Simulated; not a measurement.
## Single-point calculation of Ca

Ca (I4/mmm, 1 atom in the cell), computed with DFT PBEsol, scalar-relativistic, plane waves, PAW, no spin polarisation.

The structure derives from an entry of the Crystallography Open Database. It belongs to a series of runs on one base structure; here: strain +0.030 along x and y, -0.030 along z, atoms carried along. Figures and captions count atoms from 1; the log counts them from 0 in places.

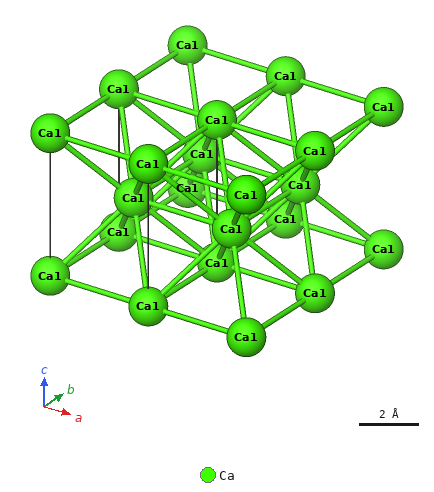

Fig. 1: The structure as given in the input (ball-and-stick view of the cell 2 times as large as that of the calculation, set on its symmetry axes, repeated 2 × 2 × 1, seen at an oblique angle; atoms are numbered from 1 in the order of the input). An atom can appear more than once, as a periodic image.

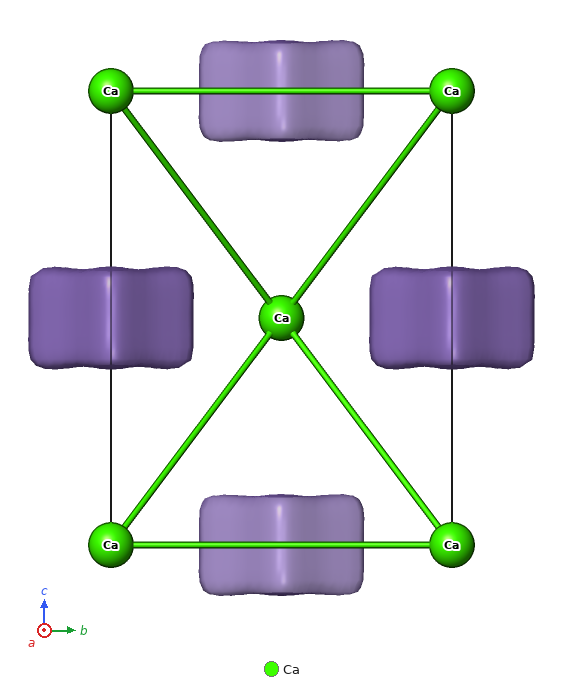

Fig. 2: Isosurface of the electron localisation function at 0.6 (purple), seen along the a axis. Only the valence region is drawn (cores and ρ < 0.01 e/Å³ removed). Sticks mark near contacts. The outline is the cell set on symmetry axes. Along the contacts the grid gives the following. Ca–Ca (4.07 Å): the ELF is about 0.40 at the midpoint, which marks metallic bonding. Core electrons are frozen (PAW), so the fields are smoothed inside the atomic spheres.

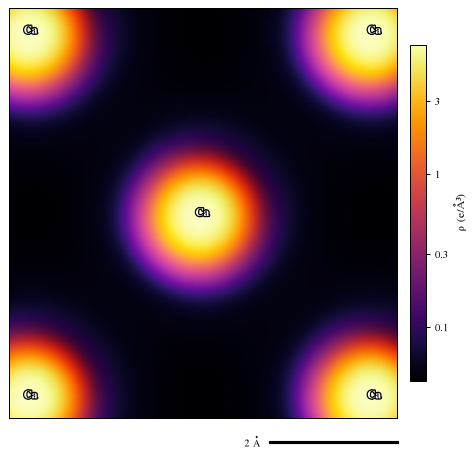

Fig. 3: Valence pseudo-density on the (11̄0) plane of the conventional cell. Atoms in the plane: Ca. Ca–Ca (3.95 Å): ρ at the midpoint is about 0.05 e/Å³. Away from the nuclei the density in this plane falls to 0.04 e/Å³ at its lowest.

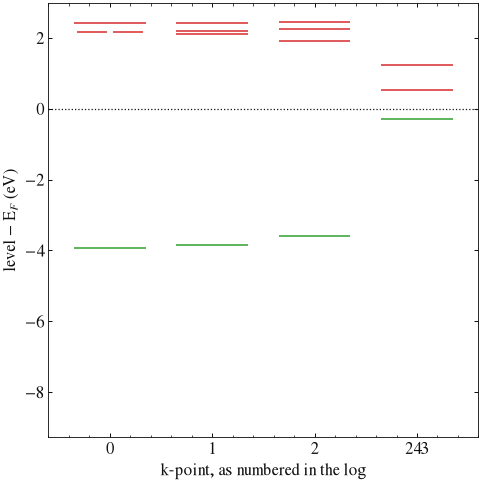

Fig. 4: Kohn–Sham levels near the Fermi level (dotted) at the few k-points that the log prints; levels within 0.02 eV of each other stand side by side. The system is metallic on the full mesh.

The input and output of the run follow.

Input
```yaml
crystal:
  lattice:
    - [0.0, 2.878026, 2.710374]
    - [2.878026, 0.0, 2.710374]
    - [2.878026, 2.878026, 0.0]
  atoms:
    - { symbol: Ca, position: [0.0, 0.0, 0.0] }
basis:
  ecutwfc: 420
kpoints:
  mp_grid: { grid: [14, 14, 14] }
hamiltonian:
  xc: pbesol
scf:
  occupations: { method: gaussian, width: 0.15 }
output:
  forces: true
  stress: true
  eigenvalues: true
  write_density: true
  write_potential: true
  elf: true
  volumetric_format: npy
```

Launched with:
```bash
dft run input.yaml --threads 1 --pin off --max-ram 2560MiB --backend cpu --events-out ev --progress --plain --runs-dir out
```

What the program printed
```
Engine: dft, aarch64-unknown-linux-gnu
Pseudopotentials: kind: paw
Pseudopotential: Ca, paw, valence charge 10, recommended cutoff 420 eV (normal), Ca.paw
Functional definition: PBEsol
  exchange = pbesol_x
  correlation = pbesol_c
Crystal: 1 atoms, lattice volume = 44.900 Å³
Basis set: ecut = 420 eV, 901 PW (Γ), exchange–correlation on 54×54×60 points (8 copies of the dense FFT grid, shifted against one another)
Bands: 9, of which v1, the nominal top of the filled ones, is band 5 counted from 1 (4 counted from 0)
Symmetry: 16 space group operations
Space group: I4/mmm (ITA 139), of the structure as read, at distance tolerance 3.6e-5 Å
k-points: 244 of 2744
Non-local potential: Ca, projectors of the file, l = 0: 3, l = 1: 2, l = 2: 2
PAW form: soft (Blöchl's): semilocal exchange-correlation on the pseudo side does not see the compensation charge
PAW frozen core: Ca, regenerated for the run's functional, and the local potential with it (the file was generated under x = pbe(κ = 0.804, μ = 0.2195149727645171), c = pbe(β = 0.06672455060314922))
PAW one-centre angular grid: Ca, 110 points (default); XC on 64 Gauss nodes
Initial density: superposition of atomic densities (neutral atoms: chi_scale 0, normalization atom), corrected by the library's trained network
Initial wavefunctions: pseudopotential atomic-orbital guess
Functional: x = pbesol(κ = 0.804, μ = 0.12345679012345678), c = pbesol(β = 0.046)
SCF iter   1: F=—  HF=-1793.716559 eV  |F-HF|=—  |Δ(HF+E_count)|=         —  Δρ=2.08e-3  dr2=1.99e-3  ethr=1.77e-3  ⟨swp⟩=5.6  Hψ=17533  notcnv=0
preconditioner: auto → none  [metal: Δε(μ)=0.010 eV  Ē_g=3.459 eV  σ=0.150 eV  W_gap=0.04  n_scr=8 (ndim 8)  ℏωp=7.8 eV  f_vac=0.000  D(μ)=1.33/eV (n_scr^D=12)  sad-step TF]
SCF iter   2: F=—  HF=-1793.716114 eV  |F-HF|=—  |Δ(HF+E_count)|=   4.45e-4  Δρ=9.57e-4  dr2=4.58e-4  ethr=1.99e-5  ⟨swp⟩=2.1  Hψ=5049  notcnv=0
SCF iter   3: F=—  HF=-1793.715961 eV  |F-HF|=—  |Δ(HF+E_count)|=   1.54e-4  Δρ=1.49e-4  dr2=1.05e-5  ethr=4.58e-6  ⟨swp⟩=2.7  Hψ=3390  notcnv=0
SCF iter   4: F=—  HF=-1793.715958 eV  |F-HF|=—  |Δ(HF+E_count)|=   2.92e-6  Δρ=2.85e-5  dr2=7.86e-7  ethr=1.05e-7  ⟨swp⟩=2.6  Hψ=3159  notcnv=0
iter 5 did not close the SCF: its close was put off for the readings that it lacked (scf_convergence_deferred on its scf_iter line)
SCF iter   5: F=-1793.715957 eV  HF=-1793.715957 eV  |F-HF|=4.13e-8  |Δ(HF+E_count)|=   3.31e-7  Δρ=7.91e-6  dr2=6.64e-8  ethr=7.86e-9  ⟨swp⟩=2.5  Hψ=3325  notcnv=0
SCF iter   6: F=-1793.715957 eV  HF=-1793.715957 eV  |F-HF|=7.96e-12  |Δ(HF+E_count)|=   2.70e-8  Δρ=4.13e-7  dr2=4.25e-11  ethr=6.64e-10  ⟨swp⟩=5.1  Hψ=11317  notcnv=0
SCF 1 converged in 6 iterations: F = -1793.715957 eV  dr2 = 4.25e-11
  greatest PAW one-centre occupation: 0.996 electrons in one spin orbital (limit 2), on the Ca atom at site 0 (counted from 0), in its partial waves of l = 0
SCF converged after 6 iterations
Free energy (F): -1793.715957 eV
Harris-Foulkes:  -1793.715957 eV  (|F-HF|=7.96e-12)
Internal energy: -1793.700887 eV  (E = F + TS)
E sigma→0 (E₀):  -1793.708422 eV
Entropy (-TS):   -0.015070 eV (-15.070 meV/atom)
Fermi energy:    4.457289 eV
--- Per-component energies (eV) ---
  E_band       = -180.320330
  E_kinetic    = 274.524161
  E_local      = -867.675069  (includes V_loc(G=0)·N_el)
  E_nonlocal   = 64.578044
  E_hartree    = 290.346233
  E_xc         = -133.870559
  E_vxc        = -167.691258  (∫ρ·V_xc dr)
  E_paw        = -836.668645  (= ΣΔE_a)
  E_vpaw       = -64.748497  (= ΣTr[D̂ρ^β])
  E_aug_tail   = -0.000006  (compensation charges beyond the density's cutoff)
  E_ewald      = -585.053841
  E_core_change = 0.118794  (= ΣΔE_core)
  E_smearing   = -0.015070  (= −TS)
  E_closure    = -0.000000  (closes the sum)
  Σ components = -1793.715957   (vs F -1793.715957, Δ=0.00e0)
--- Forces (eV/Å), atoms counted from 1 ---
  atom   1  Ca     0.00000000     0.00000000     0.00000000
  max |Σ_I F_I| component: 4.93e-32 eV/Å
--- Stress (GPa, compression-positive) ---
       -1.648164       0.000000       0.000000
        0.000000      -1.648164       0.000000
        0.000000       0.000000      -1.340910
  P = ⅓ Tr σ = -1.5457 GPa (-15.457 kbar)
--- Band table (eV; the first three rows and the last of 244) ---
  k-point 0: bands = ["-37.5438", "-18.5442", "-18.5442", "-18.5408", "0.5381", "6.6278", "6.6278", "6.8722", "7.5317"]
  k-point 1: bands = ["-37.5433", "-18.5489", "-18.5452", "-18.5422", "0.6212", "6.5752", "6.6571", "6.8684", "7.5114"]
  k-point 2: bands = ["-37.5419", "-18.5643", "-18.5481", "-18.5440", "0.8667", "6.3671", "6.7162", "6.9131", "7.4886"]
  k-point 243: bands = ["-37.5284", "-18.6474", "-18.5933", "-18.5933", "4.1800", "4.9747", "5.7015", "8.3227", "8.5098"]
```

Results in brief

- outcome: converged
- space group (tolerance 0.01 Å): I4/mmm (139)
- electrons treated: 10
- free energy: −1793.7160 eV
- Fermi energy: 4.457 eV
- gap on the k-point mesh: none (metallic)
- pressure: −1.55 GPa
- largest force (length of the vector): under 0.001 eV/Å
- hardware: 1 thread of Arm Neoverse V1, 24 GiB of memory available, shared host
- wall time: 7.2 s
- peak memory: 0.36 GiB
